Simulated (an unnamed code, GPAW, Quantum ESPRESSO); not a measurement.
# Angle-resolved view of monolayer PdS2, part 7 of 7

Aim: the bands that angle-resolved photoemission would see on monolayer PdS2, and the vacuum level. Spin–orbit coupling is left out of the bands unless a step names it.

unnamed code, Quantum ESPRESSO 7.5 and GPAW 26.7.0; DFT, PBEsol, plane-wave PAW, default files, scalar-relativistic (the session's first sound run).

So far, gap on the k-mesh (eV): step 3 (relaxation, PBEsol) 1.40; step 4 (bands by layer, PBEsol) 1.39; step 5 (Quantum ESPRESSO: self-consistent run) 1.39; step 9 (GPAW, plane waves, PBEsol, GPAW) 1.39.

**10. GPAW with atomic orbitals**

This step: DFT, PBEsol, PAW datasets of GPAW, numerical atomic orbitals (LCAO), scalar-relativistic (GPAW 26.7.0).

An atomic-orbital basis pays off in large cells; this run shows what it costs in accuracy.

Contents of run.py:

```python
import json
import numpy as np
from ase import Atoms
from ase.parallel import paropen
from gpaw import GPAW, PW, FermiDirac, Mixer, MixerDif, setup_paths

setup_paths.insert(0, '.')
atoms = Atoms(['S', 'S', 'Pd', 'Pd', 'S', 'S'],
              cell=[[5.357712, 0.0, 0.0], [0.0, 5.470529, 0.0], [0.0, 0.0, 16.12965]],
              scaled_positions=[[0.896107, 0.888468, 0.540297], [0.603893, 0.388468, 0.540297], [0.0, 0.5, 0.5], [0.5, 0.0, 0.5], [0.396107, 0.611532, 0.459703], [0.103893, 0.111532, 0.459703]],
              pbc=(True, True, True))
params = dict(mode='lcao',
              xc='PBEsol',
              kpts={'size': (6, 6, 1), 'gamma': True},
              occupations=FermiDirac(0.02),
              nbands=-9,
              maxiter=200,
              txt='gs.txt',
              basis='dzp',
              h=0.2,
              mixer=Mixer(0.05, 8, 80))
atoms.calc = calc = GPAW(**params)
atoms.get_potential_energy()
ef = calc.get_fermi_level()
nk, ns = len(calc.get_ibz_k_points()), calc.get_number_of_spins()
out = dict(free=atoms.get_potential_energy(force_consistent=True), ef=ef, nel=calc.get_number_of_electrons(), cell=atoms.cell[:], frac=atoms.get_scaled_positions(wrap=False),
           eig=[[calc.get_eigenvalues(k, s) for k in range(nk)] for s in range(ns)], forces=atoms.get_forces(apply_constraint=False))
out['v'] = calc.get_electrostatic_potential().mean(axis=(0, 1))
out['site_potential'] = calc.get_atomic_electrostatic_potentials()
dos = calc.dos(shift_fermi_level=False)
e = ef + np.arange(-30, 12, 0.05)
out['e'], out['dos'] = e - ef, dos.raw_dos(e, width=0.12)
kpts = [[0.5, 0.0, 0.0], [0.458333, 0.0, 0.0], [0.416667, 0.0, 0.0], [0.375, 0.0, 0.0], ..., [0.5, 0.041667, 0.0]]  # list cut here
bands = calc.fixed_density(kpts=kpts, symmetry='off', txt='bands.txt')
out['band_e'] = [[bands.get_eigenvalues(k, s) for k in range(len(kpts))] for s in range(ns)]
bands.write('bands.gpw', mode='all')
with paropen('out.json', 'w') as f:
    json.dump(out, f, default=lambda a: a.tolist())
```

On the command line:

```sh
$ gpaw-setup -f PBEsol S > setup.log
$ gpaw-setup -f PBEsol Pd > setup.log
$ OMP_NUM_THREADS=1 mpirun -n 4 gpaw python run.py > run.log
```

Numbers of over 12 decimals in the logs are rounded to 6 here.

The program printed:

```text
__  _  _
 | _ |_)|_||  |
 |__||  | ||/\| - 26.7.0

units:  Angstrom and eV
cores:  4
OpenMP: True

Versions:

Paths:

Git-hashes:

OMP_NUM_THREADS: 1

Environment variables:
  GPAW_CPUPY:          False
  GPAW_DEBUG:          False
  GPAW_MPI_BACKEND:    cgpaw
  GPAW_MPI_OPTIONS:    None
  GPAW_NO_C_EXTENSION: False
  GPAW_NO_GPU_MPI:     False
  GPAW_TRACE:          False
  GPAW_USE_GPUS:       False

Input parameters:
  mode=LCAO(),
  basis={'default': 'dzp'},
  h=0.2,
  kpts=MonkhorstPack(size=(6, 6, 1), gamma=True),
  maxiter=200,
  mixer=Pulay(name='pulay', nmaxold=8, beta=0.05, weight=80, sigma=0.015, g_ss=None),
  nbands=-9,
  occupations=Occupations(name='fermi-dirac', width=0.02, fixmagmom=False),
  xc=XC(name='PBEsol')
    .------------.
   /|            |
  / |            |
 *  |            |
 |  |            |
 |  |            |
 |  |            |
 |  |            |
 |  |            |
 |  |            |
 |  |          S |
 | Pd     S      |
 |  |   S        |
 | S|  Pd        |
 |  |            |
 |  |            |
 |  |            |
 |  |            |
[...]
|  .------------.
 | /            /
 |/            /
 *------------*

Atoms  # Å, Bohr magnetons
|   | symbol |        x |        y |        z |    initial magnetic moments |
|---|--------|----------|----------|----------|-----------------------------|
| 0 |      S | 4.801083 | 4.860390 | 8.714802 | ( 0.0000,  0.0000,  0.0000) |
| 1 |      S | 3.235485 | 2.125125 | 8.714802 | ( 0.0000,  0.0000,  0.0000) |
| 2 |     Pd | 0.000000 | 2.735264 | 8.064825 | ( 0.0000,  0.0000,  0.0000) |
| 3 |     Pd | 2.678856 | 0.000000 | 8.064825 | ( 0.0000,  0.0000,  0.0000) |
| 4 |      S | 2.122227 | 3.345404 | 7.414848 | ( 0.0000,  0.0000,  0.0000) |
| 5 |      S | 0.556629 | 0.610139 | 7.414848 | ( 0.0000,  0.0000,  0.0000) |

Unit cell  # Å
| periodic |        x |        y |         z |   lengths |    angles |
|----------|----------|----------|-----------|-----------|-----------|
|      yes | 5.357712 | 0.000000 |  0.000000 |  5.357712 | 90.000000 |
|      yes | 0.000000 | 5.470529 |  0.000000 |  5.470529 | 90.000000 |
|      yes | 0.000000 | 0.000000 | 16.129650 | 16.129650 | 90.000000 |

Number of symmetries: 2
Symmetry operations  # r_c * U_cc + t_c -> r_c
|   | kind |            matrix            |
|---|------|------------------------------|
| 0 |  E   |  1, 0, 0,  0, 1, 0,  0, 0, 1 |
| 1 |  i   | -1, 0, 0,  0,-1, 0,  0, 0,-1 |

BZ-sampling:
  Number of BZ points: 36
  Number of IBZ points: 20

  Monkhorst-Pack size: [6, 6, 1]
  Monkhorst-Pack shift: [0.083333, 0.083333, 0.0]

K-points  # in reciprocal-cell coordinates
|     |                                coordinates |     weight |
|-----|--------------------------------------------|------------|
|   0 | (  0.00000000,   0.00000000,   0.00000000) | 0.02777778 |
|   1 | (  0.00000000,   0.16666667,   0.00000000) | 0.05555556 |
|   2 | (  0.00000000,   0.33333333,   0.00000000) | 0.05555556 |
|   3 | (  0.00000000,   0.50000000,   0.00000000) | 0.02777778 |
|   4 | (  0.16666667,  -0.33333333,   0.00000000) | 0.05555556 |
|   5 | (  0.16666667,  -0.16666667,   0.00000000) | 0.05555556 |
|   6 | (  0.16666667,   0.00000000,   0.00000000) | 0.05555556 |
|   7 | (  0.16666667,   0.16666667,   0.00000000) | 0.05555556 |
|   8 | (  0.16666667,   0.33333333,   0.00000000) | 0.05555556 |
|   9 | (  0.16666667,   0.50000000,   0.00000000) | 0.05555556 |
| ... |                                            |            |
[...]
basis functions: 106
Spin-components: 1 (collinear spins)
Bands:           37
Projectors:      32
Spin-degeneracy: 2
Datatype:        <class 'complex'>

  Storage: CPU
  Wave functions: 1_255_040 bytes (313_760 per core)

Parallelization:
  kpt:    4
  domain: 1
  band:   1

Density:
  Valence electrons: 56.0
  Components: 1
  Grid points: [28 28 80]
  Charge: 0.0  # |e|

Potential:
  Grid points: [28 28 80]

species:
  S:
    name:    Sulfur
    Z:       16.0
    valence: 6
    core:    10
    charge:  0.0  # [|e|]
    compensation charges:
      type: gauss
      rc: 0.24  # [Å]
      lmax: 2
    cutoffs:
      filter: 1.77  # [Å]
      core: 1.66  # [Å]
    projectors
    | kind |    occ | energy [eV] | rcut [Å] |
    |------|--------|-------------|----------|
    |   3s |  2.000 |     -17.192 |    0.974 |
    |   3p |  4.000 |      -6.978 |    0.979 |
    |    s |        |      10.020 |    0.974 |
    |    p |        |      20.234 |    0.979 |
    |    d |        |       0.000 |    0.900 |

    LCAO basis set for S:
      Name: dzp
      File: S.dzp.basis.gz
      Number of radial functions: 5
      Number of spherical harmonics: 13
        l=0, rc=5.5156 Bohr: 3s-sz confined orbital
        l=1, rc=6.9375 Bohr: 3p-sz confined orbital
        l=0, rc=3.0469 Bohr: 3s-dz split-valence wave
        l=1, rc=3.9375 Bohr: 3p-dz split-valence wave
        l=2, rc=6.9375 Bohr: d-type Gaussian polarization
      Number of RI-basis functions 0

  Pd:
    name:    Palladium
    Z:       46.0
    valence: 16
    core:    30
    charge:  0.0  # [|e|]
    compensation charges:
      type: gauss
      rc: 0.38  # [Å]
      lmax: 2
    cutoffs:
      filter: 2.38  # [Å]
[...]
Projectors:      32
Spin-degeneracy: 2
Datatype:        <class 'complex'>

  Storage: CPU
  Wave functions: 1_255_040 bytes (313_760 per core)

Parallelization:
  kpt:    4
  domain: 1
  band:   1

Density:
  Valence electrons: 56.0
  Components: 1
  Grid points: [28 28 80]
  Charge: 0.0  # |e|

Potential:
  Grid points: [28 28 80]

species:
  S:
    name:    Sulfur
    Z:       16.0
    valence: 6
    core:    10
    charge:  0.0  # [|e|]
    compensation charges:
      type: gauss
      rc: 0.24  # [Å]
      lmax: 2
    cutoffs:
      filter: 1.77  # [Å]
      core: 1.66  # [Å]
    projectors
    | kind |    occ | energy [eV] | rcut [Å] |
    |------|--------|-------------|----------|
    |   3s |  2.000 |     -17.192 |    0.974 |
    |   3p |  4.000 |      -6.978 |    0.979 |
    |    s |        |      10.020 |    0.974 |
    |    p |        |      20.234 |    0.979 |
    |    d |        |       0.000 |    0.900 |

    LCAO basis set for S:
      Name: dzp
      File: S.dzp.basis.gz
      Number of radial functions: 5
      Number of spherical harmonics: 13
        l=0, rc=5.5156 Bohr: 3s-sz confined orbital
        l=1, rc=6.9375 Bohr: 3p-sz confined orbital
        l=0, rc=3.0469 Bohr: 3s-dz split-valence wave
        l=1, rc=3.9375 Bohr: 3p-dz split-valence wave
        l=2, rc=6.9375 Bohr: d-type Gaussian polarization
      Number of RI-basis functions 0

  Pd:
    name:    Palladium
    Z:       46.0
    valence: 16
    core:    30
    charge:  0.0  # [|e|]
    compensation charges:
      type: gauss
      rc: 0.38  # [Å]
      lmax: 2
    cutoffs:
      filter: 2.38  # [Å]
      core: 2.28  # [Å]
    projectors
    | kind |    occ | energy [eV] | rcut [Å] |
    |------|--------|-------------|----------|
    |   5s |  0.000 |      -3.290 |    1.228 |
    |   4p |  6.000 |     -51.151 |    1.360 |
    |   5p |  0.000 |      -0.235 |    1.360 |
    |   4d | 10.000 |      -4.049 |    1.228 |
    |    s |        |      23.922 |    1.228 |
    |    d |        |      23.162 |    1.228 |

    LCAO basis set for Pd:
      Name: dzp
      File: Pd.dzp.basis.gz
      Number of radial functions: 9
      Number of spherical harmonics: 27
        l=0, rc=10.0312 Bohr: 5s-sz confined orbital
        l=1, rc=3.5312 Bohr: 4p-sz confined orbital
        l=1, rc=16.0000 Bohr: 5p-sz confined orbital
        l=2, rc=6.2031 Bohr: 4d-sz confined orbital
        l=0, rc=6.0156 Bohr: 5s-dz split-valence wave
        l=1, rc=2.4062 Bohr: 4p-dz split-valence wave
        l=1, rc=9.9375 Bohr: 5p-dz split-valence wave
        l=2, rc=3.6719 Bohr: 4d-dz split-valence wave
        l=1, rc=10.0312 Bohr: p-type Gaussian polarization
      Number of RI-basis functions 0

Reference energy: -317681.997690  # eV

eigensolver:
  <gpaw.new.lcao.eigensolver.LCAOEigensolver object at 0x1253d2fc8f20>
density mixing:
  Pulay-Mixer
  Linear mixing parameters: 0.05
  Old densities: 8
  Fourier metric: weight=80, sigma=0.015

occupation numbers:
  Fermi-Dirac:
    width: 0.0200  # eV

FastPoissonSolver using
    Stencil: 6*3+1=19 point O(h^6) finite-difference Laplacian
    FFT axes: [np.int64(0), np.int64(1), np.int64(2)]
    FST axes: []

xc functional:
  name: PBEsol with 2 nearest neighbor stencil
interpolation: tri-quintic # 5. degree polynomial

convergence criteria:
- Maximum [total energy] change in last 3 cyles: 0.0005 eV / valence electron
- Maximum integral of absolute [dens]ity change: 0.0001 electrons / valence electron
- Maximum integral of absolute [eigenst]ate change: 4e-08 eV^2 / valence electron
maximum number of iterations: 200

SCF iterations
|iter     |      energy | eigst |  dens |
|---------|-------------|-------|-------|
|iter:   1|  -31.948094 |      c|       |
|iter:   2|  -29.672857 |      c| -0.90 |
|iter:   3|  -26.410638 |      c| -0.98 |
|iter:   4|  -26.527508 |      c| -1.28 |
|iter:   5|  -25.950212 |      c| -1.44 |
|iter:   6|  -25.883333 |      c| -1.73 |
|iter:   7|  -25.792154 |      c| -1.81 |
|iter:   8|  -25.787461 |      c| -2.41 |
|iter:   9|  -25.786166c|      c| -2.64 |
|iter:  10|  -25.786246c|      c| -3.37 |
|iter:  11|  -25.786087c|      c| -3.29 |
|iter:  12|  -25.786086c|      c| -4.27c|

Converged in 12 steps
Energy contributions relative to reference atoms: (reference = -317681.997690)

Energy contributions:
  Kinetic:         -29.664926
  Coulomb:          20.152019
  Zero:              0.340146
  External:          0.000000
  Xc:              -16.613326
  Entropy:          -0.000000
  Spinorbit:         0.000000
  ----------------------------
  Free energy:     -25.786086
  Extrapolated:    -25.786086

dipole moment: (-16.218999, -16.560521, -0.000000)  # |e|*Ang

Fermi level: -2.369
Eigenvalues  # (at kpt = [0.000, 0.000, 0.000])
| band index |      eig [eV] | occ [0-2] |
|------------|---------------|-----------|
|          0 |       -53.519 |     2.000 |
|        ... |               |           |
|         20 |        -5.763 |     2.000 |
|         21 |        -5.551 |     2.000 |
|         22 |        -5.076 |     2.000 |
|         23 |        -5.059 |     2.000 |
|         24 |        -4.362 |     2.000 |
|         25 |        -3.789 |     2.000 |
|         26 |        -3.625 |     2.000 |
|         27 |        -2.831 |     2.000 |
|         28 |        -0.755 |     0.000 |
[...]
|         32 |         2.479 |     0.000 |
|         33 |         2.492 |     0.000 |
|         34 |         2.801 |     0.000 |
|         35 |         4.184 |     0.000 |
|         36 |         4.256 |     0.000 |

Gap: 1.281 eV
Transition (v -> c):
  (s=0, k=0, n=27, [0.00, 0.00, 0.00]) -> (s=0, k=19, n=28, [0.50, 0.50, 0.00])
Direct/indirect transitions are different
Direct gap: 1.669 eV
Transition at: (s=0, k=12, n=27, [0.33, 0.00, 0.00])

Forces  # eV/Ang
|        x |        y |        z |
|----------|----------|----------|
|  0.06827 |  0.02481 |  0.42444 |  # S    0
| -0.06827 |  0.02481 |  0.42444 |  # S    1
|  0.00000 |  0.00000 |  0.00000 |  # Pd   2
|  0.00000 |  0.00000 |  0.00000 |  # Pd   3
|  0.06827 | -0.02481 | -0.42444 |  # S    4
| -0.06827 | -0.02481 | -0.42444 |  # S    5

```

Numbers from this step:

```
free energy                                                         : -25.79 eV
Fermi energy                                                        : -2.369 eV
gap on the k-mesh                                                   : 1.281 eV
ionisation potential, upper face                                    : 5.591 eV
upper vacuum level less the lowest empty level (Kohn–Sham affinity) : 4.311 eV
ionisation potential, lower face                                    : 5.591 eV
```

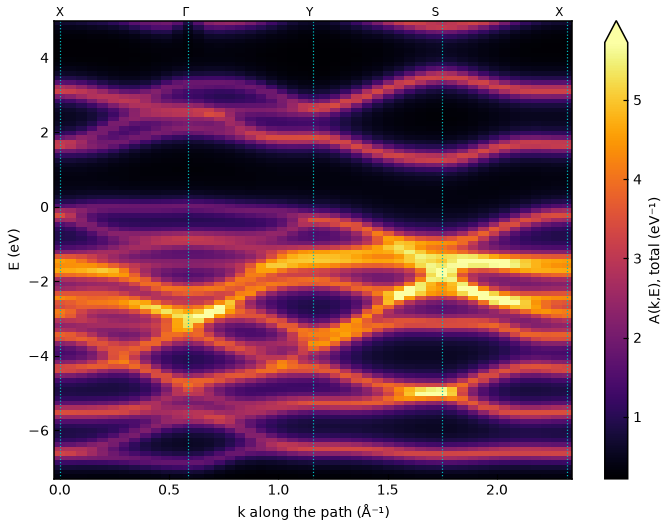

A(k,E), total over k along the path and E. Zero: valence-band maximum.

Peaks of A(k,E) at the labelled points: for each region the eleven nearest the zero at most, each over 6 % of that point's highest, and the highest may be left out; weight and spread sum the levels within three half widths or 0.3 eV, so near peaks share levels. Peaks of the spectral function, the first 40 of 115 rows:

| point | weight on | E (eV) | A (1/eV) | weight near the peak | rms spread of levels (eV) |
| --- | --- | --- | --- | --- | --- |
| X | total | -5.5 | 3.462 | 2 | 0 |
| X | total | -4.36 | 3.594 | 2 | 0 |
| X | total | -3.48 | 3.9 | 2 | 0 |
| X | total | -2.86 | 4.299 | 4 | 0.224 |
| X | total | -2.44 | 4.294 | 4 | 0.224 |
| X | total | -1.72 | 4.653 | 4 | 0.155 |
| X | total | -1.46 | 4.539 | 4 | 0.155 |
| X | total | -0.22 | 3.443 | 2 | 0 |
| X | total | 1.66 | 3.333 | 2 | 0 |
| X | total | 3.12 | 3.306 | 2 | 0 |
| X | top | -6.6 | 0.19 | 0.11 | 0 |
| X | top | -5.5 | 0.266 | 0.153 | 0 |
| X | top | -4.36 | 0.306 | 0.166 | 0 |
| X | top | -3.48 | 0.526 | 0.3 | 0 |
| X | top | -2.88 | 0.275 | 0.507 | 0.424 |
| X | top | -2.44 | 0.246 | 0.208 | 0.224 |
| X | top | -1.46 | 0.474 | 0.394 | 0.154 |
| X | top | -0.22 | 0.512 | 0.305 | 0 |
| X | top | 1.66 | 0.398 | 0.238 | 0 |
| X | top | 3.12 | 0.425 | 0.255 | 0 |
| X | middle | -6.6 | 1.977 | 1.184 | 0 |
| X | middle | -5.5 | 1.919 | 1.11 | 0 |
| X | middle | -4.36 | 1.985 | 1.12 | 0 |
| X | middle | -3.46 | 1.658 | 2.031 | 0.293 |
| X | middle | -2.86 | 2.561 | 2.451 | 0.224 |
| X | middle | -2.44 | 2.497 | 2.451 | 0.224 |
| X | middle | -1.72 | 2.14 | 1.604 | 0.151 |
| X | middle | -0.22 | 1.471 | 0.852 | 0 |
| X | middle | 1.66 | 1.475 | 0.884 | 0 |
| X | middle | 3.12 | 1.615 | 0.984 | 0 |
| Γ | total | -5.54 | 2.873 | 3 | 0.303 |
| Γ | total | -4.74 | 4.067 | 3 | 0.134 |
| Γ | total | -2.98 | 5.498 | 6 | 0.264 |
| Γ | total | -2.24 | 4.06 | 3 | 0.228 |
| Γ | total | -1.54 | 2.346 | 2 | 0.287 |
| Γ | total | -0.88 | 3.134 | 2 | 0.082 |
| Γ | total | 0 | 1.905 | 1 | 0 |
| Γ | total | 2.1 | 2.233 | 3 | 0.242 |
| Γ | total | 2.54 | 3.032 | 3 | 0.242 |
| Γ | total | 3.28 | 1.947 | 1 | 0 |

From the valence-band maximum. The planar mean, electrostatic potential by z:

| z (Å) | planar mean, electrostatic potential (eV) |
| --- | --- |
| 0 | 5.59 |
| 2 | 5.59 |
| 4 | 5.59 |
| 6 | 5.18 |
| 8 | -15.2 |
| 10 | 4.97 |
| 12 | 5.59 |
| 14 | 5.59 |
| 16 | 5.59 |

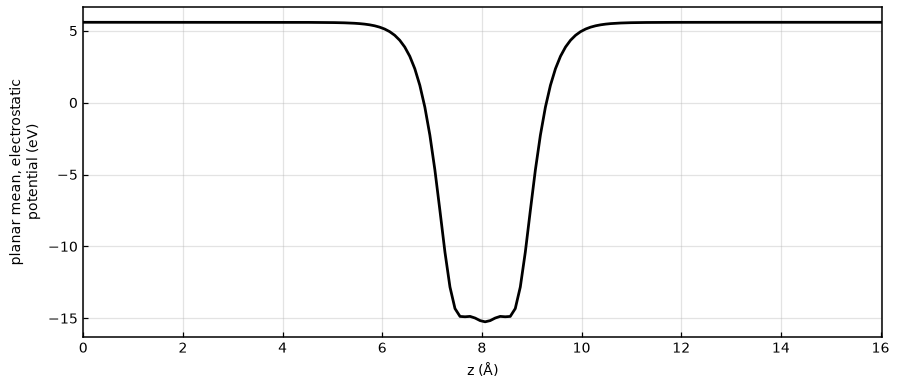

Planar mean, electrostatic potential, plotted against z.

The DOS has structure finer than the step of the table below, so its rows give means over 1 eV, whole bins alone (the curve runs from -17.0 to 5.46 eV). Peaks (eV: height): -14.9: 7.63, -11.5: 7.48, -6.5: 10.1, -3.1: 8.07, -2.3: 9.83, -1.5: 10.8, -1.2: 8.09.

DOS against E, zero at the valence-band maximum; means over each step:

| E (eV) | DOS (states/eV/cell) |
| --- | --- |
| -16 | 0.588 |
| -15 | 3.41 |
| -14 | 9.0e-5 |
| -13 | 0 |
| -12 | 2.43 |
| -11 | 1.57 |
| -10 | 0 |
| -9 | 0 |
| -8 | 0 |
| -7 | 2.09 |
| -6 | 3.33 |
| -5 | 4.59 |
| -4 | 3.95 |
| -3 | 6.24 |
| -2 | 8.17 |
| -1 | 5.84 |
| 0 | 1.79 |
| 1 | 0.668 |
| 2 | 3.37 |
| 3 | 3.89 |
| 4 | 0.0680 |

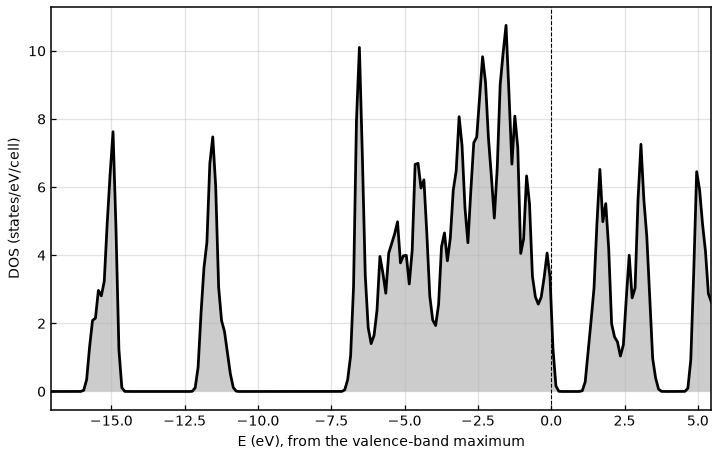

DOS, plotted against E.

Levels are drawn here with a half width of 0.2 eV, so heights of A(k,E) don't compare between steps with other widths.

**11. Cross-check between programs**

Same cell, functional and SCF mesh; potentials, basis and cutoffs are each program's own. Levels count from each run's own zero. The LCAO run uses a double-zeta polarised basis, which isn't converged: its levels can miss those of plane waves by tenths of an eV or more, filled ones included.

| quantity | unnamed code | QE | GPAW | GPAW LCAO |
| --- | --- | --- | --- | --- |
| ionisation potential, upper face (eV) | 5.58 | 5.58 | 5.58 | 5.59 |
| level at X (eV) | -1.67 | -1.67 | -1.67 | -1.74 |
| level at X (eV) | -1.50 | -1.49 | -1.47 | -1.43 |
| level at X (eV) | -0.18 | -0.18 | -0.18 | -0.22 |
| level at X (eV) | 1.72 | 1.72 | 1.71 | 1.67 |
| level at Γ (eV) | -1.55 | -1.55 | -1.53 | -1.53 |
| level at Γ (eV) | -0.91 | -0.91 | -0.91 | -0.96 |
| level at Γ (eV) | -0.85 | -0.85 | -0.83 | -0.79 |
| level at Γ (eV) | -0.01 | -0.01 | 0.00 | 0.00 |
| level at Y (eV) | -1.48 | -1.48 | -1.47 | -1.52 |
| level at Y (eV) | -1.31 | -1.31 | -1.29 | -1.25 |
| level at Y (eV) | -0.30 | -0.30 | -0.30 | -0.36 |
| level at Y (eV) | 1.92 | 1.92 | 1.91 | 1.85 |

**12. Summary of results**

| Quantity | Value |
| --- | --- |
| ionisation potential | 5.58 eV |
| electron affinity (Kohn–Sham) | 4.19 eV |

The valence top of monolayer PdS2 lies 5.58 eV below the vacuum and the lowest empty level 4.19 eV. The gap on the path is indirect, from a point between X and Γ to S. At 21.2 eV the valence spectrum has its highest listed peaks within 9.95 eV at 1.6 eV (Pd 4d), 2.3 eV (Pd 4d), 4.4 eV (S 3p) and 6.4 eV (S 3p). At 1486.7 eV the valence spectrum has its highest listed peaks within 13 eV at 1.6 eV (Pd 4d), 2.3 eV (Pd 4d), 4.4 eV (Pd 4d), 5.2 eV (Pd 4d) and 11.5 eV (S 3s). The shell named is the one with most of the intensity, cross sections included, not always the one with most states there. In the main run, from 1486.7 eV towards hard X-rays the S 3s share grows by 33 points, as its cross section falls more slowly with photon energy than those of the shells it gains on. The plane-wave programs agree on the ionisation potential, upper face to 0.01 eV. Over the 12 levels in this table, those of QE differ from the unnamed code's by 0.002 eV on average and 0.005 eV at most, matching each to the nearest level within 0.3 eV. Over the 12 levels in this table, those of GPAW differ from the unnamed code's by 0.012 eV on average and 0.025 eV at most, matching each to the nearest level within 0.3 eV. Over the 12 levels in this table, those of GPAW LCAO differ from the unnamed code's by 0.048 eV on average and 0.069 eV at most, matching each to the nearest level within 0.3 eV. Spin–orbit coupling is left out, which matters for the heavy atoms here. The affinity uses the Kohn–Sham gap, which is too small, so the true affinity is lower and the true ionisation potential usually higher.

[Logs are printed without paths, hosts, clocks, repeated set-up lines and the standing remarks that a program may print on its own settings, such as how far it seeks lower states.]

[Hosts, paths, dates, database ids (printed as entryN), source tags and the programs' standing remarks are cut or masked in the printed files.]

[Maps of the electrostatic potential energy from the unnamed code leave out the sawtooth potential of an applied field or a dipole correction, so their vacuum need not be flat; work functions include it.]
